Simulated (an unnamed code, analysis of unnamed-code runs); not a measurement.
## H_As (0) in a 54-atom cell of AlAs (F-43m)

One charge state (0) of a hydrogen on a lattice site in AlAs (F-43m), run in a cell of 54 host atoms with 1 As taken out and 1 H put in.

Program: the unnamed code. Level of theory: plane-wave PAW DFT, PBE; relaxation and single points of a defect supercell. Results are calculated unless marked as measured.

## 1. The starting structure

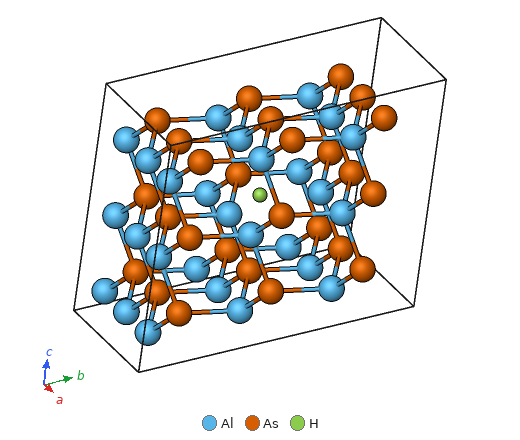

Start, viewed slightly off an axis; aluminium blue, arsenic orange, hydrogen green.

The cell holds 54 atoms: 27 Al, 26 As and 1 H. Cell: a = 12.150 Å, b = 12.150 Å, c = 12.150 Å, α = 60.0°, β = 60.0°, γ = 60.0°. It derives from AlAs (space group F-43m). Nearest the centre at fractional (0.417, 0.417, 0.417): H28 at 0.00 Å, Al29 at 2.48 Å, Al45 at 2.48 Å, Al33 at 2.48 Å, Al27 at 2.48 Å, As16 at 4.05 Å, As24 at 4.05 Å, As12 at 4.05 Å.

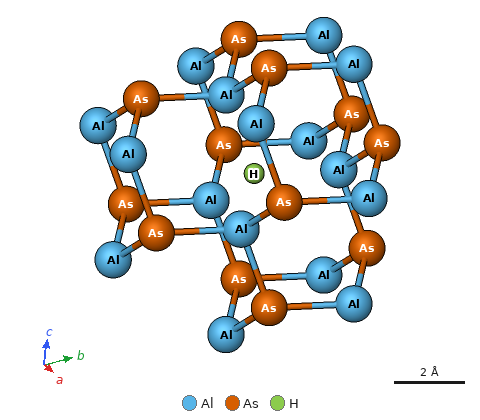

The atoms within 5 Å of the centre.

Coordinates:

```xyz
54
Lattice="0.0000 8.5915 8.5915 8.5915 0.0000 8.5915 8.5915 8.5915 0.0000" Properties=species:S:1:pos:R:3 pbc="T T T"
Al    0.0000    0.0000    0.0000
As    1.4319    1.4319    1.4319
Al    2.8638    2.8638    0.0000
As    4.2957    4.2957    1.4319
Al    5.7276    5.7276    0.0000
As    7.1596    7.1596    1.4319
Al    2.8638    0.0000    2.8638
As    4.2957    1.4319    4.2957
Al    5.7276    2.8638    2.8638
As    7.1596    4.2957    4.2957
Al    8.5915    5.7276    2.8638
As   10.0234    7.1596    4.2957
Al    5.7276    0.0000    5.7276
As    7.1596    1.4319    7.1596
Al    8.5915    2.8638    5.7276
As   10.0234    4.2957    7.1596
Al   11.4553    5.7276    5.7276
As   12.8872    7.1596    7.1596
Al    0.0000    2.8638    2.8638
As    1.4319    4.2957    4.2957
Al    2.8638    5.7276    2.8638
As    4.2957    7.1596    4.2957
Al    5.7276    8.5915    2.8638
As    7.1596   10.0234    4.2957
Al    2.8638    2.8638    5.7276
As    4.2957    4.2957    7.1596
Al    5.7276    5.7276    5.7276
H     7.1596    7.1596    7.1596
Al    8.5915    8.5915    5.7276
As   10.0234   10.0234    7.1596
Al    5.7276    2.8638    8.5915
As    7.1596    4.2957   10.0234
Al    8.5915    5.7276    8.5915
As   10.0234    7.1596   10.0234
Al   11.4553    8.5915    8.5915
As   12.8872   10.0234   10.0234
Al    0.0000    5.7276    5.7276
As    1.4319    7.1596    7.1596
Al    2.8638    8.5915    5.7276
As    4.2957   10.0234    7.1596
Al    5.7276   11.4553    5.7276
As    7.1596   12.8872    7.1596
Al    2.8638    5.7276    8.5915
As    4.2957    7.1596   10.0234
Al    5.7276    8.5915    8.5915
As    7.1596   10.0234   10.0234
Al    8.5915   11.4553    8.5915
As   10.0234   12.8872   10.0234
Al    5.7276    5.7276   11.4553
As    7.1596    7.1596   12.8872
Al    8.5915    8.5915   11.4553
As   10.0234   10.0234   12.8872
Al   11.4553   11.4553   11.4553
As   12.8872   12.8872   12.8872
```

The host's dielectric constants go in as inputs: 9.51 for the electrons alone, 11.54 with the ions, computed on the host (DFPT, PBEsol, on the r2SCAN cell), and a cell off the functional's own equilibrium shifts the ionic part.

The cell's shortest repeat is 12.2 Å.

## 2. Relaxation, PBE

Random displacements of about 0.05 Å break the site symmetry at the start, so that the relaxation can reach a distorted minimum if there is one. Forces are taken at the zone centre alone.

Input file q0.relax_smeared/input.yaml:

```yaml
crystal:
  lattice:
    - [0.0, 2.86382453, 2.86382453]
    - [2.86382453, 0.0, 2.86382453]
    - [2.86382453, 2.86382453, 0.0]
  atoms:
    - { symbol: Al, position: [0.0, 0.0, 0.0] }
    - { symbol: As, position: [0.25, 0.25, 0.25] }
  supercell: [3, 3, 3]
  defects: [{ substitution: { at: 27, symbol: H } }]
basis:
  ecutwfc: 420
  xc_grid: 2
hamiltonian:
  xc: pbe
  pseudopotentials: { kind: paw, paw: { folder: soft_1 } }
kpoints:
  mp_grid: { grid: [1, 1, 1] }
scf:
  occupations: { method: fermi_dirac, width: 0.01 }
  max_iter: 80
output:
  forces: true
  charged_corrections: { epsilon: 9.51, static_epsilon: 11.54 }
relax:
  f_tol: 0.01
  max_steps: 80
  random_displacement: { amplitude: 0.05, seed: 9028 }
checkpoint:
  write: "../q0.relax_smeared.run"
  compress: false
  write_wavefunctions: true
  write_every: 100000
```

Run with:

```bash
$ dft run input.yaml --threads 4 --pin off --max-ram 7536MiB --backend cpu --events-out ev --progress --plain --runs-dir out
```

Numbers of over 12 decimals in the logs are rounded to 6 here.

What it wrote:

```text
[... repeated set-up lines and file paths are left out, and long positions are rounded to six places ...]
Engine: dft, aarch64-unknown-linux-gnu
Pseudopotentials: kind: paw
Pseudopotential: Al, paw, valence charge 3, recommended cutoff 420 eV (normal), soft_1/Al.paw
Pseudopotential: As, paw, valence charge 15, recommended cutoff 420 eV (normal), soft_1/As.paw
Pseudopotential: H, paw, valence charge 1, recommended cutoff 420 eV (normal), soft_1/H.paw
Functional definition: PBE
  parameter kappa = 0.804
  parameter beta = 0.066725
  exchange = pbe_x(kappa = kappa, mu = beta*pi^2/3)
  correlation = pbe_c(beta = beta)
Crystal: 54 atoms, lattice volume = 1268.332 Å³
Basis set: ecut = 420 eV, 24933 PW (Γ), exchange–correlation on 180×180×180 points (8 copies of the dense FFT grid, shifted against one another)
Bands: 290, of which v1, the nominal top of the filled ones, is band 236 counted from 1 (235 counted from 0)
Symmetry: 1 space group operations
k-points: 1
Non-local potential: Al, projectors of the file, l = 0: 2, l = 1: 2, l = 2: 1
Non-local potential: As, projectors of the file, l = 0: 2, l = 1: 2, l = 2: 3, l = 3: 1
Non-local potential: H, projectors of the file, l = 0: 2, l = 1: 1
PAW form: soft (Blöchl's): semilocal exchange-correlation on the pseudo side does not see the compensation charge
PAW one-centre angular grid: Al, 110 points (default); XC on 64 Gauss nodes
PAW one-centre angular grid: As, 590 points (default); XC on 64 Gauss nodes
PAW one-centre angular grid: H, 110 points (default); XC on 64 Gauss nodes
Initial density: superposition of atomic densities (chi_scale 0.1, normalization cell), built separately for each of the 2 bonded fragments (scf.initial_density.interfragment_charge_transfer: auto; true builds it for the cell as a whole; [...]
Initial wavefunctions: pseudopotential atomic-orbital guess
Functional: x = pbe(κ = 0.804, μ = 0.219515), c = pbe(β = 0.066725)
SCF iter   1: F=—  HF=-140803.068211 eV  |F-HF|=—  |Δ(HF+E_count)|=         —  Δρ=3.80e-2  dr2=2.51e1  ethr=3.10e-3  ⟨swp⟩=6.0  Hψ=1115  notcnv=0  defer=9
preconditioner: auto → Resta (q_TF=auto, 2.314 Å⁻¹)  ε∞=4.6  [insulator: Δε(μ)=0.296 eV  Ē_g=8.025 eV  σ=0.010 eV  W_gap=1.00  n_scr=282 (ndim 8)  ℏωp=15.2 eV  f_vac=0.000  D(μ)=0.00/eV (n_scr^D=0)  ε∞_Penn≈4.6]
SCF iter   2: F=—  HF=-140799.296967 eV  |F-HF|=—  |Δ(HF+E_count)|=    3.77e0  Δρ=2.31e-2  dr2=8.55e0  ethr=3.10e-3  ⟨swp⟩=3.0  Hψ=394  notcnv=0  defer=37
SCF iter   3: F=—  HF=-140798.346598 eV  |F-HF|=—  |Δ(HF+E_count)|=   9.50e-1  Δρ=8.91e-3  dr2=3.57e0  ethr=1.81e-3  ⟨swp⟩=3.0  Hψ=659  notcnv=0  defer=37
SCF iter   4: F=—  HF=-140798.102977 eV  |F-HF|=—  |Δ(HF+E_count)|=   2.44e-1  Δρ=6.37e-3  dr2=1.88e0  ethr=7.57e-4  ⟨swp⟩=3.0  Hψ=340  notcnv=0  defer=37
SCF iter   5: F=—  HF=-140798.005133 eV  |F-HF|=—  |Δ(HF+E_count)|=   9.78e-2  Δρ=3.18e-3  dr2=4.57e-1  ethr=3.97e-4  ⟨swp⟩=2.0  Hψ=336  notcnv=0  defer=37
SCF iter   6: F=—  HF=-140798.082125 eV  |F-HF|=—  |Δ(HF+E_count)|=   7.70e-2  Δρ=5.24e-3  dr2=1.31e0  ethr=9.68e-5  ⟨swp⟩=3.0  Hψ=354  notcnv=0  defer=37  recentre
SCF iter   7: F=—  HF=-140798.034863 eV  |F-HF|=—  |Δ(HF+E_count)|=   4.73e-2  Δρ=3.47e-3  dr2=6.18e-1  ethr=9.68e-5  ⟨swp⟩=2.0  Hψ=314  notcnv=0  defer=37
SCF iter   8: F=—  HF=-140798.032008 eV  |F-HF|=—  |Δ(HF+E_count)|=   2.85e-3  Δρ=1.74e-3  dr2=1.67e-1  ethr=9.68e-5  ⟨swp⟩=1.0  Hψ=253  notcnv=0  defer=37
SCF iter   9: F=—  HF=-140798.032511 eV  |F-HF|=—  |Δ(HF+E_count)|=   5.03e-4  Δρ=1.54e-3  dr2=1.30e-1  ethr=3.54e-5  ⟨swp⟩=2.0  Hψ=271  notcnv=0  defer=37
SCF iter  10: F=—  HF=-140798.031140 eV  |F-HF|=—  |Δ(HF+E_count)|=   1.37e-3  Δρ=7.07e-4  dr2=2.93e-2  ethr=2.76e-5  ⟨swp⟩=1.0  Hψ=253  notcnv=0  defer=37
SCF iter  11: F=—  HF=-140798.030716 eV  |F-HF|=—  |Δ(HF+E_count)|=   4.24e-4  Δρ=8.90e-5  dr2=4.65e-4  ethr=6.22e-6  ⟨swp⟩=2.0  Hψ=254  notcnv=0  defer=37
SCF iter  12: F=—  HF=-140798.030985 eV  |F-HF|=—  |Δ(HF+E_count)|=   2.70e-4  Δρ=9.19e-5  dr2=4.50e-4  ethr=9.85e-8  ⟨swp⟩=2.0  Hψ=518  notcnv=0  defer=37
SCF iter  13: F=—  HF=-140798.030980 eV  |F-HF|=—  |Δ(HF+E_count)|=   5.43e-6  Δρ=1.52e-5  dr2=7.84e-6  ethr=9.53e-8  ⟨swp⟩=1.0  Hψ=253  notcnv=0  defer=37
SCF iter  14: F=—  HF=-140798.030981 eV  |F-HF|=—  |Δ(HF+E_count)|=   8.07e-7  Δρ=1.14e-5  dr2=7.25e-6  ethr=5.30e-10  ⟨swp⟩=4.0  Hψ=994  notcnv=0
SCF iter  15: F=—  HF=-140798.030981 eV  |F-HF|=—  |Δ(HF+E_count)|=   2.95e-7  Δρ=1.09e-5  dr2=5.63e-6  ethr=1.54e-9  ⟨swp⟩=2.0  Hψ=299  notcnv=0  defer=37
SCF iter  16: F=-140798.030980 eV  HF=-140798.030981 eV  |F-HF|=5.13e-7  |Δ(HF+E_count)|=   8.77e-8  Δρ=4.95e-6  dr2=9.00e-7  ethr=5.30e-10  ⟨swp⟩=2.0  Hψ=785  notcnv=0
SCF 1 converged in 16 iterations: F = -140798.030980 eV  dr2 = 9.00e-7
  greatest PAW one-centre occupation: 0.999 electrons in one spin orbital (limit 2), on the As atom at site 39 (counted from 0), in its partial waves of l = 2
relax step   1: F+E_penalty+E_count = -140798.03098046 eV  Δ(F+E_penalty+E_count) = +0.000e0 eV  max|allowed force component| = 8.257e-1 eV/Å  Δτ_max = 0.0000 Å  (16 SCF iters, dr2 threshold 2.50e-6 eV, accepted)
[... the SCF cycles and remarks between the steps are left out from here to the last step ...]
relax step   2: F+E_penalty+E_count = -140798.89352534 eV  Δ(F+E_penalty+E_count) = -8.625e-1 eV  max|allowed force component| = 1.555e0 eV/Å  Δτ_max = 0.1994 Å  (9 SCF iters, dr2 threshold 4.26e-5 eV, accepted)
relax step   3: F+E_penalty+E_count = -140799.39764614 eV  Δ(F+E_penalty+E_count) = -5.041e-1 eV  max|allowed force component| = 1.796e0 eV/Å  Δτ_max = 0.1960 Å  (5 SCF iters, dr2 threshold 1.00e-4 eV, accepted)
relax step   4: F+E_penalty+E_count = -140799.95703770 eV  Δ(F+E_penalty+E_count) = -5.594e-1 eV  max|allowed force component| = 1.567e0 eV/Å  Δτ_max = 0.1952 Å  (5 SCF iters, dr2 threshold 1.00e-4 eV, accepted)
relax step   5: F+E_penalty+E_count = -140800.47610699 eV  Δ(F+E_penalty+E_count) = -5.191e-1 eV  max|allowed force component| = 7.814e-1 eV/Å  Δτ_max = 0.1950 Å  (4 SCF iters, dr2 threshold 1.00e-4 eV, accepted)
relax step   6: F+E_penalty+E_count = -140800.72691894 eV  Δ(F+E_penalty+E_count) = -2.508e-1 eV  max|allowed force component| = 5.306e-1 eV/Å  Δτ_max = 0.1948 Å  (4 SCF iters, dr2 threshold 1.00e-4 eV, accepted)
relax step   7: F+E_penalty+E_count = -140800.85682267 eV  Δ(F+E_penalty+E_count) = -1.299e-1 eV  max|allowed force component| = 1.364e-1 eV/Å  Δτ_max = 0.1970 Å  (5 SCF iters, dr2 threshold 7.00e-5 eV, accepted)
relax step   8: F+E_penalty+E_count = -140800.88771291 eV  Δ(F+E_penalty+E_count) = -3.089e-2 eV  max|allowed force component| = 8.083e-2 eV/Å  Δτ_max = 0.2000 Å  (7 SCF iters, dr2 threshold 1.23e-6 eV, accepted)
relax step   9: F+E_penalty+E_count = -140800.90439125 eV  Δ(F+E_penalty+E_count) = -1.668e-2 eV  max|allowed force component| = 8.405e-2 eV/Å  Δτ_max = 0.2000 Å  (7 SCF iters, dr2 threshold 4.32e-7 eV, accepted)
relax step  10: F+E_penalty+E_count = -140800.92016365 eV  Δ(F+E_penalty+E_count) = -1.577e-2 eV  max|allowed force component| = 1.553e-1 eV/Å  Δτ_max = 0.1935 Å  (6 SCF iters, dr2 threshold 2.48e-6 eV, accepted)
relax step  11: F+E_penalty+E_count = -140800.94567924 eV  Δ(F+E_penalty+E_count) = -2.552e-2 eV  max|allowed force component| = 1.751e-1 eV/Å  Δτ_max = 0.1987 Å  (5 SCF iters, dr2 threshold 2.41e-5 eV, accepted)
relax step  12: F+E_penalty+E_count = -140800.97936420 eV  Δ(F+E_penalty+E_count) = -3.368e-2 eV  max|allowed force component| = 1.638e-1 eV/Å  Δτ_max = 0.1970 Å  (5 SCF iters, dr2 threshold 3.07e-5 eV, accepted)
relax step  13: F+E_penalty+E_count = -140801.03377246 eV  Δ(F+E_penalty+E_count) = -5.441e-2 eV  max|allowed force component| = 1.342e-1 eV/Å  Δτ_max = 0.1954 Å  (5 SCF iters, dr2 threshold 2.35e-5 eV, accepted)
relax step  14: F+E_penalty+E_count = -140801.06994634 eV  Δ(F+E_penalty+E_count) = -3.617e-2 eV  max|allowed force component| = 1.260e-1 eV/Å  Δτ_max = 0.1964 Å  (6 SCF iters, dr2 threshold 1.21e-5 eV, accepted)
relax step  15: F+E_penalty+E_count = -140801.08338811 eV  Δ(F+E_penalty+E_count) = -1.344e-2 eV  max|allowed force component| = 1.418e-1 eV/Å  Δτ_max = 0.0787 Å  (5 SCF iters, dr2 threshold 1.07e-5 eV, accepted)
relax step  16: F+E_penalty+E_count = -140801.08528809 eV  Δ(F+E_penalty+E_count) = -1.900e-3 eV  max|allowed force component| = 1.323e-1 eV/Å  Δτ_max = 0.1098 Å  (5 SCF iters, dr2 threshold 1.77e-5 eV, accepted)
relax step  17: F+E_penalty+E_count = -140801.09323877 eV  Δ(F+E_penalty+E_count) = -7.951e-3 eV  max|allowed force component| = 5.198e-2 eV/Å  Δτ_max = 0.0523 Å  (4 SCF iters, dr2 threshold 1.52e-5 eV, accepted)
relax step  18: F+E_penalty+E_count = -140801.09226836 eV  Δ(F+E_penalty+E_count) = +9.704e-4 eV  max|allowed force component| = 4.854e-2 eV/Å  Δτ_max = 0.0612 Å  (6 SCF iters, dr2 threshold 4.17e-7 eV, rejected (line search))
relax step  19: F+E_penalty+E_count = -140801.09476961 eV  Δ(F+E_penalty+E_count) = -1.531e-3 eV  max|allowed force component| = 1.393e-2 eV/Å  Δτ_max = 0.0235 Å  (6 SCF iters, accepted)
SCF iter   1: F=—  HF=-140801.095084 eV  |F-HF|=—  |Δ(HF+E_count)|=         —  Δρ=4.07e-4  dr2=1.78e-3  ethr=4.56e-6  ⟨swp⟩=5.0  Hψ=690  notcnv=0  defer=40
SCF iter   2: F=—  HF=-140801.094894 eV  |F-HF|=—  |Δ(HF+E_count)|=   1.90e-4  Δρ=2.29e-4  dr2=5.58e-4  ethr=3.77e-7  ⟨swp⟩=2.0  Hψ=335  notcnv=0  defer=40
SCF iter   3: F=—  HF=-140801.094821 eV  |F-HF|=—  |Δ(HF+E_count)|=   7.26e-5  Δρ=2.20e-5  dr2=6.23e-6  ethr=1.18e-7  ⟨swp⟩=2.0  Hψ=331  notcnv=0  defer=40
SCF iter   4: F=—  HF=-140801.095141 eV  |F-HF|=—  |Δ(HF+E_count)|=   3.20e-4  Δρ=9.85e-6  dr2=1.40e-6  ethr=1.32e-9  ⟨swp⟩=2.0  Hψ=476  notcnv=0  defer=40
SCF iter   5: F=—  HF=-140801.095142 eV  |F-HF|=—  |Δ(HF+E_count)|=   6.41e-8  Δρ=3.58e-6  dr2=2.13e-7  ethr=2.97e-10  ⟨swp⟩=2.0  Hψ=476  notcnv=0  defer=40
SCF iter   6: F=-140801.095142 eV  HF=-140801.095142 eV  |F-HF|=1.41e-8  |Δ(HF+E_count)|=   1.55e-7  Δρ=9.79e-7  dr2=1.98e-8  ethr=2.12e-11  ⟨swp⟩=4.0  Hψ=821  notcnv=0
SCF 20 converged in 6 iterations: F = -140801.095142 eV  dr2 = 1.98e-8
relax step  20: F+E_penalty+E_count = -140801.09514172 eV  Δ(F+E_penalty+E_count) = -3.721e-4 eV  max|allowed force component| = 5.266e-3 eV/Å  Δτ_max = 0.0171 Å  (6 SCF iters, accepted)
NSCF: frozen V_eff on 1 k-points
the band table was solved once a step of the walk had ended and its energy, with any forces and stress, was formed, with the checks that follow a solve (1037 applications of the Hamiltonian). They found nothing against the state; [...]
SCF converged after 6 iterations
Free energy (F): -140801.095142 eV
Harris-Foulkes:  -140801.095142 eV  (|F-HF|=1.41e-8)
Internal energy: -140801.095142 eV  (E = F + TS)
E sigma→0 (E₀):  -140801.095142 eV
Fermi energy:    6.623369 eV
--- Per-component energies (eV) ---
  E_band       = -7204.434581
  E_kinetic    = 3176.007831
  E_local      = -63994.622615  (includes V_loc(G=0)·N_el)
  E_nonlocal   = -9959.906199
  E_hartree    = 34654.001601
  E_xc         = -2851.786201
  E_vxc        = -2710.057829  (∫ρ·V_xc dr)
  E_paw        = -65029.082428  (= ΣΔE_a)
  E_vpaw       = -3023.860458  (= ΣTr[D̂ρ^β])
  E_aug_tail   = -0.001174  (compensation charges beyond the density's cutoff)
  E_ewald      = -36795.705957
  E_smearing   = -0.000000  (= −TS)
  E_closure    = 0.000000  (closes the sum)
  Σ components = -140801.095142   (vs F -140801.095142, Δ=0.00e0)
--- Forces (eV/Å), atoms counted from 1 ---
  atom   1  Al    -0.00014050    -0.00031848    -0.00013664
  atom   2  As     0.00011228     0.00050159    -0.00061082
  [... 9 atoms left out ...]
  atom  12  As     0.00058506     0.00112485    -0.00057848
  [... 3 atoms left out ...]
  atom  16  As    -0.00224209     0.00196566     0.00026751
  [... 7 atoms left out ...]
  atom  24  As     0.00032967     0.00109398    -0.00025005
  [... 2 atoms left out ...]
  atom  27  Al     0.00160218     0.00233828     0.00151288
  atom  28  H      0.00103826    -0.00042261    -0.00121068
  atom  29  Al    -0.00205148    -0.00191908     0.00127894
  atom  30  As    -0.00001764     0.00013832     0.00005082
  [... 1 atom left out ...]
  atom  32  As     0.00047953     0.00053057    -0.00192751
  atom  33  Al     0.00526564    -0.00490548     0.00329472
  [... 11 atoms left out ...]
  atom  45  Al    -0.00416848     0.00372876     0.00039784
  [... 9 atoms left out ...]
  max |Σ_I F_I| component: 3.30e-5 eV/Å
--- Band table (eV) ---
  k-point 0: bands = ["-28.7687", "-28.7682", "-28.7569", "-28.7568", [... 282 left out ...] "10.5151", "10.5649", "10.5837", "10.6232"]
--- Relaxed structure (20 steps of the walk, 19 accepted, 0 SCFs on fresh bases) ---
  F+E_penalty+E_count = -140801.09514172 eV   max|allowed force component| = 5.266e-3 eV/Å
  atoms:
    - { symbol: Al, position: [-0.003475, -0.003373, 0.003945] }
    - { symbol: As, position: [0.079710, 0.079726, 0.087595] }
    [... 9 atoms left out ...]
    - { symbol: As, position: [0.082137, 0.414096, 0.750792] }
    [... 3 atoms left out ...]
    - { symbol: As, position: [0.098956, 0.740517, 0.414545] }
    [... 7 atoms left out ...]
    - { symbol: As, position: [0.413716, 0.082363, 0.750953] }
    [... 2 atoms left out ...]
    - { symbol: Al, position: [0.332752, 0.333123, 0.346131] }
    - { symbol: H, position: [0.528426, 0.527652, 0.306213] }
    - { symbol: Al, position: [0.332777, 0.333126, 0.656555] }
    - { symbol: As, position: [0.413432, 0.413445, 0.749184] }
    [... 1 atom left out ...]
    - { symbol: As, position: [0.415963, 0.748301, 0.080544] }
    - { symbol: Al, position: [0.362421, 0.650581, 0.327766] }
    [... 11 atoms left out ...]
    - { symbol: Al, position: [0.651898, 0.362687, 0.326990] }
    [... 9 atoms left out ...]
```

It took 2.2 min on 4 threads of Arm Neoverse V2, shared host; peak memory 1.6 GiB.

The steps of the relaxation:

| step | energy less that of the first step (eV) | largest force component (eV/Å) |
| --- | --- | --- |
| 1 | 0.0000 | 0.8257 |
| 2 | -0.8625 | 1.5552 |
| 3 | -1.3667 | 1.7964 |
| 4 | -1.9261 | 1.5672 |
| 5 | -2.4451 | 0.7814 |
| 6 | -2.6959 | 0.5306 |
| 7 | -2.8258 | 0.1364 |
| 8 | -2.8567 | 0.0808 |
| 9 | -2.8734 | 0.0841 |
| 10 | -2.8892 | 0.1553 |
| 11 | -2.9147 | 0.1751 |
| 12 | -2.9484 | 0.1638 |
| 13 | -3.0028 | 0.1342 |
| 14 | -3.0390 | 0.1260 |
| 15 | -3.0524 | 0.1418 |
| 16 | -3.0543 | 0.1323 |
| 17 | -3.0623 | 0.0520 |
| 18 | -3.0613 | 0.0485 |
| 19 | -3.0638 | 0.0139 |
| 20 | -3.0642 | 0.0053 |

Relaxation step 18 was tried and not accepted.

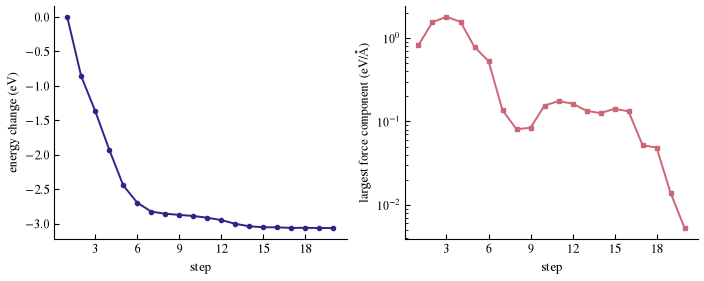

Energy and largest force along the relaxation.

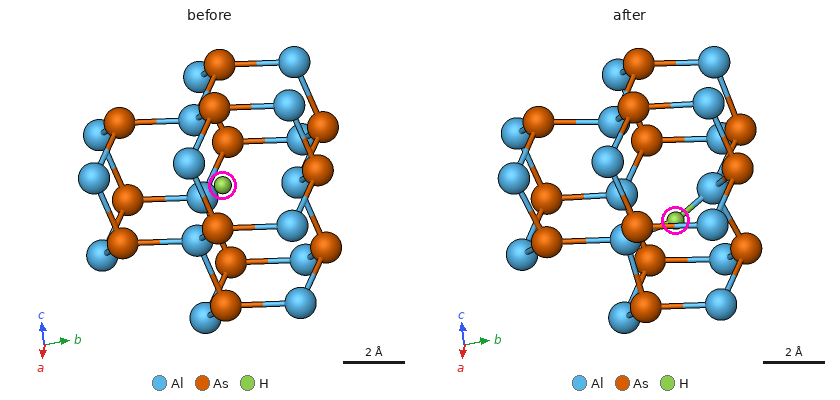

Before and after: the atoms that start within 5 Å of the centre. H28, which moves most, is ringed if it is among them.

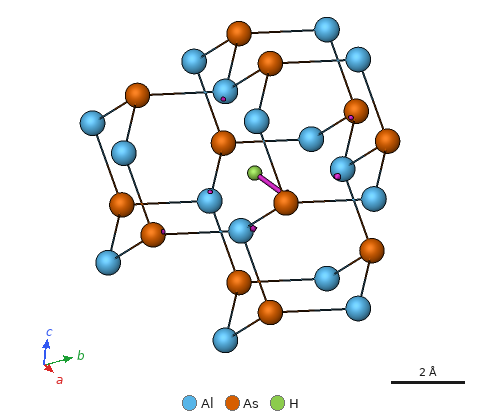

Displacements in the relaxation from the typed sites near the centre, scaled, the mean shift taken out; the longest in the cell stands for 1.91 Å.

The atoms that moved most (Å, from the sites as typed, ahead of the random displacement, the mean shift of all atoms taken out):

| atom | dx | dy | dz | length |
| --- | --- | --- | --- | --- |
| H28 | -0.004 | 0.004 | 1.905 | 1.905 |
| Al33 | -0.195 | 0.194 | 0.103 | 0.294 |
| Al45 | 0.189 | -0.189 | 0.117 | 0.292 |
| As40 | 0.112 | -0.112 | 0.046 | 0.165 |
| As16 | -0.108 | 0.108 | 0.044 | 0.159 |
| Al27 | 0.100 | 0.097 | -0.015 | 0.140 |
| Al29 | -0.097 | -0.099 | -0.015 | 0.140 |
| As26 | 0.043 | 0.043 | -0.064 | 0.088 |

The largest force component ends at 0.0053 eV/Å, within the tolerance of 0.01 eV/Å. The energy fell by 3.06 eV, counted from the randomly displaced start.

Neighbours of H28 at the end:

| atom | distance (Å) |
| --- | --- |
| Al45 | 1.788 |
| Al33 | 1.794 |
| As44 | 3.050 |
| As32 | 3.050 |
| As46 | 3.050 |
| As34 | 3.051 |
| Al49 | 3.160 |
| Al51 | 3.160 |

(Continued in part 2 of 2.)

[Logs are printed without paths, hosts, clocks, repeated set-up lines and the standing remarks that a program may print on its own settings, such as how far it seeks lower states.]

[Hosts, paths, dates, database ids (printed as entryN), source tags and the programs' standing remarks are cut or masked in the printed files.]

[A defect's name tells the site on which it was built; relaxed atoms can leave that site.]

[For some hosts the program warned that the k-mesh of the response run may be too coarse for force constants and the static dielectric constant; such warnings are not shown here.]
